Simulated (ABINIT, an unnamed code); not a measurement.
# Calcium (Fm-3m): electron-phonon coupling

How strong is the electron-phonon coupling in Calcium (Fm-3m)?

Calculated with ABINIT 10.8.3; DFT PBE, scalar-relativistic, plane waves, PseudoDojo norm-conserving pseudopotentials.

**1. Set-up**

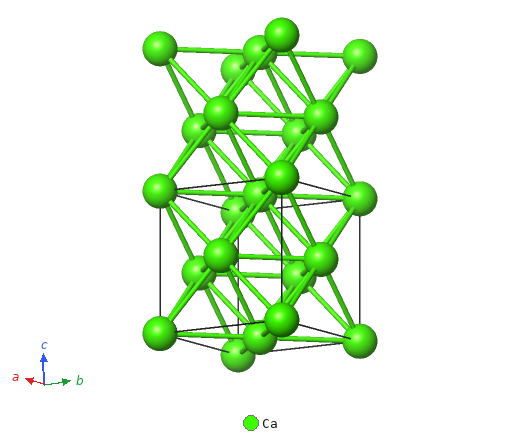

The cell as given, from a free direction (calcium green). 1×1×2 cells are drawn. This picture shows the conventional cell, with its axes. Some periodic images of atoms are drawn too.

As a file:

```cif
data_structure
_symmetry_space_group_name_H-M 'Fm-3m'
_symmetry_Int_Tables_number 225
_cell_length_a 5.5884
_cell_length_b 5.5884
_cell_length_c 5.5884
_cell_angle_alpha 90.000
_cell_angle_beta 90.000
_cell_angle_gamma 90.000
_cell_volume 174.53
loop_
_atom_site_label
_atom_site_type_symbol
_atom_site_symmetry_multiplicity
_atom_site_Wyckoff_symbol
_atom_site_fract_x
_atom_site_fract_y
_atom_site_fract_z
_atom_site_occupancy
Ca1 Ca 4 a 0.00000 0.00000 0.00000 1
```

**2. A probe with smearing**

A first run with smearing and empty bands tells whether the crystal has a gap, which decides between fixed occupations and smearing later on.

Contents of probe.abi:

```
# ground state
tolvrs 1.0d-08
prtden 1
prtwf 1

# basis, mesh and filling
ecut 28.0
ngkpt 6 6 6
nshiftk 1
shiftk 0.0 0.0 0.0
istwfk *1
occopt 7
tsmear 0.005
nband 11
nstep 100
diemac 9.0
prtebands 0
prtgsr 0

# cell and atoms
acell 3*1.0 Angstrom
rprim 
    0.0 2.7942 2.7942
    2.7942 0.0 2.7942
    2.7942 2.7942 0.0
ntypat 1
znucl 20
natom 1
typat 1
xred 
    0.0 0.0 0.0
pp_dirpath "./pseudo"
pseudos "Ca.upf"
```

Run with:

```
$ OMP_NUM_THREADS=1 mpirun -n 4 abinit probe.abi > probe.log
```

Numbers of over 12 decimals in the logs are rounded to 6 here.

probe.abo, the main output file:

```text
[banners, grids, parts of the stress and lines that vanish by symmetry left out]
- input  file    -> probe.abi
- output file    -> probe.abo
- root for input  files -> probei
[...]
Symmetries : space group Fm -3 m (#225); Bravais cF (face-center cubic)
[...]
mpw =        2100          nfft =       46656          nkpt =          16
[...]
== DATASET  1 ==================================================================
[...]
cutoff_energies: {ecut:  28.0, pawecutdg:  -1.0, }
[...]
ETOT  1  -38.701673584634    -3.870E+01 6.609E-02 1.332E+00
 ETOT  2  -38.711304545333    -9.631E-03 1.222E-02 6.244E-02
 ETOT  3  -38.711314729800    -1.018E-05 4.615E-03 1.154E-02
 ETOT  4  -38.711316459145    -1.729E-06 6.669E-04 1.757E-04
 ETOT  5  -38.711316472741    -1.360E-08 3.523E-04 1.606E-06
 ETOT  6  -38.711316472955    -2.142E-10 5.636E-04 6.004E-08
 ETOT  7  -38.711316472965    -9.763E-12 4.288E-04 8.737E-10
 At SCF step    7       vres2   =  8.74E-10 < tolvrs=  1.00E-08 =>converged.
[...]
sigma(1 1)=  3.28276646E-05  sigma(3 2)=  0.00000000E+00
  sigma(2 2)=  3.28276646E-05  sigma(3 1)=  0.00000000E+00
  sigma(3 3)=  3.28276646E-05  sigma(2 1)=  0.00000000E+00
[...]
convergence: {deltae: -9.763E-12, res2:  8.737E-10, residm:  4.288E-04, diffor: null, }
etotal    :  -3.87113165E+01
[...]
sigma(1 1)=  3.28276646E-05  sigma(3 2)=  0.00000000E+00
  sigma(2 2)=  3.28276646E-05  sigma(3 1)=  0.00000000E+00
  sigma(3 3)=  3.28276646E-05  sigma(2 1)=  0.00000000E+00
[...]
- sigma(1 1)=  9.65823238E-01  sigma(3 2)=  0.00000000E+00
- sigma(2 2)=  9.65823238E-01  sigma(3 1)=  0.00000000E+00
- sigma(3 3)=  9.65823238E-01  sigma(2 1)=  0.00000000E+00
[...]
fcart     -0.0000000000E+00 -0.0000000000E+00 -0.0000000000E+00
           strten      3.2827664607E-05  3.2827664607E-05  3.2827664607E-05
================================================================================

[key lines of the parts left out:]
pressure_GPa:  -9.6582E-01
```

Elapsed: 2.8 s, on 4 MPI ranks of Intel Xeon 6975P-C (Granite Rapids), shared host.

Numbers from this step:

```yaml
volume_per_atom: 43.63 Å³
pressure: -0.9658 GPa
gap_on_the_k_mesh: 0 eV
```

No gap opens on this mesh, so smearing is kept; the printed pressure holds the stress of the finite basis too.

**3. Relaxation**

The harmonic expansion needs vanishing forces, and a free crystal bears no stress, so cell and atoms are brought to rest. Stress is more sensitive to the basis than forces are: the last 3 Ha under the cutoff are smoothed with ecutsm, and the cutoff is raised above that of the later runs.

Contents of relax.abi:

```
# relaxation
ionmov 2
optcell 2
dilatmx 1.08
ntime 40
tolmxf 1.0d-05
tolvrs 1.0d-14
prtwf 0
prtden 0
chksymtnons 0

# basis, mesh and filling
ecut 35.0
ecutsm 3.0
ngkpt 8 8 8
nshiftk 1
shiftk 0.0 0.0 0.0
istwfk *1
occopt 7
tsmear 0.01
nband 11
nstep 100
diemac 1000000.0
prtebands 0
prtgsr 0

# cell and atoms
acell 3*1.0 Angstrom
rprim 
    0.0 2.7942 2.7942
    2.7942 0.0 2.7942
    2.7942 2.7942 0.0
ntypat 1
znucl 20
natom 1
typat 1
xred 
    0.0 0.0 0.0
pp_dirpath "./pseudo"
pseudos "Ca.upf"
```

Run with:

```
$ OMP_NUM_THREADS=1 mpirun -n 4 abinit relax.abi > relax.log
```

relax.abo, the main output file:

```text
[banners, grids, parts of the stress and lines that vanish by symmetry left out]
- input  file    -> relax.abi
- output file    -> relax.abo
- root for input  files -> relaxi
[...]
Symmetries : space group Fm -3 m (#225); Bravais cF (face-center cubic)
[...]
mpw =        3695          nfft =       91125          nkpt =          29
[...]
== DATASET  1 ==================================================================
[...]
cutoff_energies: {ecut:  35.0, pawecutdg:  -1.0, }
[...]
ETOT  1  -38.701339894832    -3.870E+01 1.198E-01 2.241E+00
 ETOT  2  -38.713088830346    -1.175E-02 6.700E-02 1.666E-01
 ETOT  3  -38.713095622695    -6.792E-06 5.388E-03 1.730E-02
 ETOT  4  -38.713096552406    -9.297E-07 3.128E-03 3.502E-04
 ETOT  5  -38.713096576482    -2.408E-08 3.222E-03 2.020E-05
[...]
At SCF step   10       vres2   =  3.63E-15 < tolvrs=  1.00E-14 =>converged.
[...]
sigma(1 1)=  1.83254127E-05  sigma(3 2)=  0.00000000E+00
  sigma(2 2)=  1.83254127E-05  sigma(3 1)=  0.00000000E+00
  sigma(3 3)=  1.83254127E-05  sigma(2 1)=  0.00000000E+00
[...]
convergence: {deltae: -3.027E-12, res2:  3.627E-15, residm:  4.684E-05, diffor: null, }
etotal    :  -3.87130966E+01
[...]
ETOT  1  -38.713092572529    -3.871E+01 6.886E-05 1.715E-01
[...]
At SCF step    9       vres2   =  4.97E-16 < tolvrs=  1.00E-14 =>converged.
[...]
sigma(1 1)=  1.74516415E-05  sigma(3 2)=  0.00000000E+00
  sigma(2 2)=  1.74516415E-05  sigma(3 1)=  0.00000000E+00
  sigma(3 3)=  1.74516415E-05  sigma(2 1)=  0.00000000E+00
[...]
convergence: {deltae: -3.951E-12, res2:  4.968E-16, residm:  2.195E-05, diffor: null, }
etotal    :  -3.87131053E+01
[...]
ETOT  1  -38.707615056654    -3.871E+01 6.966E-02 6.865E+01
[...]
At SCF step   10       vres2   =  5.69E-16 < tolvrs=  1.00E-14 =>converged.
[...]
sigma(1 1)= -5.34947190E-07  sigma(3 2)=  0.00000000E+00
  sigma(2 2)= -5.34947190E-07  sigma(3 1)=  0.00000000E+00
  sigma(3 3)= -5.34947190E-07  sigma(2 1)=  0.00000000E+00
[...]
convergence: {deltae: -3.439E-12, res2:  5.688E-16, residm:  1.051E-04, diffor: null, }
etotal    :  -3.87131856E+01
[...]
ETOT  1  -38.713181789849    -3.871E+01 9.978E-06 5.365E-02
[...]
ETOT  8  -38.713185676972    -9.450E-13 4.016E-06 3.450E-14
 ETOT  9  -38.713185676973    -1.066E-12 1.221E-06 1.090E-16
 At SCF step    9       vres2   =  1.09E-16 < tolvrs=  1.00E-14 =>converged.
[...]
sigma(1 1)=  1.42366856E-08  sigma(3 2)=  0.00000000E+00
  sigma(2 2)=  1.42366856E-08  sigma(3 1)=  0.00000000E+00
  sigma(3 3)=  1.42366856E-08  sigma(2 1)=  0.00000000E+00
[...]
convergence: {deltae: -1.066E-12, res2:  1.090E-16, residm:  1.221E-06, diffor: null, }
etotal    :  -3.87131857E+01
[...]
At Broyd/MD step   4, gradients are converged :
[...]
sigma(1 1)=  1.42366856E-08  sigma(3 2)=  0.00000000E+00
  sigma(2 2)=  1.42366856E-08  sigma(3 1)=  0.00000000E+00
  sigma(3 3)=  1.42366856E-08  sigma(2 1)=  0.00000000E+00
[...]
- sigma(1 1)=  4.18857750E-04  sigma(3 2)=  0.00000000E+00
- sigma(2 2)=  4.18857751E-04  sigma(3 1)=  0.00000000E+00
- sigma(3 3)=  4.18857750E-04  sigma(2 1)=  0.00000000E+00
[...]
fcart     -0.0000000000E+00 -0.0000000000E+00 -0.0000000000E+00
           strten      1.4236685570E-08  1.4236685571E-08  1.4236685571E-08
================================================================================

[key lines of the parts left out:]
pressure_GPa:  -4.1886E-04
Total energy (etotal) [Ha]= -3.87131856769729E+01
```

It took 28 s on 4 MPI ranks; 1.9 min of CPU time.

Step by step:

```csv
step,energy less that of the first step (eV),largest force (eV/Å),volume (Å³)
1,0.0000,0.0000,43.63
2,-0.0002,0.0000,43.56
3,-0.0024,0.0000,42.19
4,-0.0024,0.0000,42.23
```

```csv
"conventional cell, symmetrised",before,after,change
a (Å),5.588,5.528,-1.1 %
b (Å),5.588,5.528,-1.1 %
c (Å),5.588,5.528,-1.1 %
volume (Å³/atom),43.63,42.23,-3.2 %
```

Final coordinates:

```xyz
1
Lattice="0.0000 2.7639 2.7639 2.7639 0.0000 2.7639 2.7639 2.7639 0.0000" Properties=species:S:1:pos:R:3 pbc="T T T"
Ca    0.0000    0.0000    0.0000
```

Read from the output:

```yaml
volume_per_atom: 42.23 Å³
pressure: -4.19e-4 GPa
```

The volume changes by -3.2 % in this run and stands -3.2 % from the first cell.

**4. Ground state**

First-order wavefunctions inherit every error of the ground state, hence the very tight tolvrs. Smearing stays on, as the first look found no gap above 0.3 eV.

Contents of gs.abi:

```
# ground state
tolvrs 1.0d-16
prtden 1
prtwf 1

# basis, mesh and filling
ecut 28.0
ngkpt 8 8 8
nshiftk 1
shiftk 0.0 0.0 0.0
istwfk *1
occopt 7
tsmear 0.01
nband 11
nstep 100
diemac 1000000.0
prtebands 0
prtgsr 0

# cell and atoms
acell 3*1.0 Angstrom
rprim 
    0.0 2.76386458 2.76386458
    2.76386458 0.0 2.76386458
    2.76386458 2.76386458 0.0
ntypat 1
znucl 20
natom 1
typat 1
xred 
    0.0 0.0 0.0
pp_dirpath "./pseudo"
pseudos "Ca.upf"
```

Run with:

```
$ OMP_NUM_THREADS=1 mpirun -n 4 abinit gs.abi > gs.log
```

gs.abo, the main output file:

```text
[banners, grids, parts of the stress and lines that vanish by symmetry left out]
- input  file    -> gs.abi
- output file    -> gs.abo
- root for input  files -> gsi
[...]
Symmetries : space group Fm -3 m (#225); Bravais cF (face-center cubic)
[...]
mpw =        2044          nfft =       46656          nkpt =          29
[...]
== DATASET  1 ==================================================================
[...]
cutoff_energies: {ecut:  28.0, pawecutdg:  -1.0, }
[...]
ETOT  1  -38.700870921997    -3.870E+01 1.277E-01 1.112E+00
 ETOT  2  -38.712804113770    -1.193E-02 7.386E-03 7.755E-02
 ETOT  3  -38.712809841702    -5.728E-06 3.131E-03 8.257E-03
 ETOT  4  -38.712810724649    -8.829E-07 2.384E-03 1.391E-04
 ETOT  5  -38.712810742724    -1.807E-08 1.106E-03 7.214E-06
[...]
ETOT 10  -38.712810743606     7.461E-13 5.064E-05 9.948E-16
 ETOT 11  -38.712810743607    -1.137E-12 1.931E-05 7.922E-18
 At SCF step   11       vres2   =  7.92E-18 < tolvrs=  1.00E-16 =>converged.
[...]
sigma(1 1)=  1.27317610E-05  sigma(3 2)=  0.00000000E+00
  sigma(2 2)=  1.27317610E-05  sigma(3 1)=  0.00000000E+00
  sigma(3 3)=  1.27317610E-05  sigma(2 1)=  0.00000000E+00
[...]
convergence: {deltae: -1.137E-12, res2:  7.922E-18, residm:  1.931E-05, diffor: null, }
etotal    :  -3.87128107E+01
[...]
sigma(1 1)=  1.27317610E-05  sigma(3 2)=  0.00000000E+00
  sigma(2 2)=  1.27317610E-05  sigma(3 1)=  0.00000000E+00
  sigma(3 3)=  1.27317610E-05  sigma(2 1)=  0.00000000E+00
[...]
- sigma(1 1)=  3.74581342E-01  sigma(3 2)=  0.00000000E+00
- sigma(2 2)=  3.74581342E-01  sigma(3 1)=  0.00000000E+00
- sigma(3 3)=  3.74581342E-01  sigma(2 1)=  0.00000000E+00
[...]
fcart     -0.0000000000E+00 -0.0000000000E+00 -0.0000000000E+00
           strten      1.2731761028E-05  1.2731761028E-05  1.2731761028E-05
================================================================================

[key lines of the parts left out:]
pressure_GPa:  -3.7458E-01
```

Elapsed: 5.2 s, on 4 MPI ranks.

Read from the output:

| Item | Value |
| --- | --- |
| pressure | -0.3746 GPa |

The cell stands at -0.37 GPa: the relaxation ran with a smoothed and higher cutoff, and the difference is a stress of the finite basis.

[end of part 1 of 6]

[Host names and launcher messages were left out of these logs when they were recorded.]

[Logs are printed without paths, hosts, clocks, repeated set-up lines and the standing remarks that a program may print on its own settings, such as how far it seeks lower states.]

[Hosts, paths, dates, database ids (printed as entryN), source tags and the programs' standing remarks are cut or masked in the printed files.]
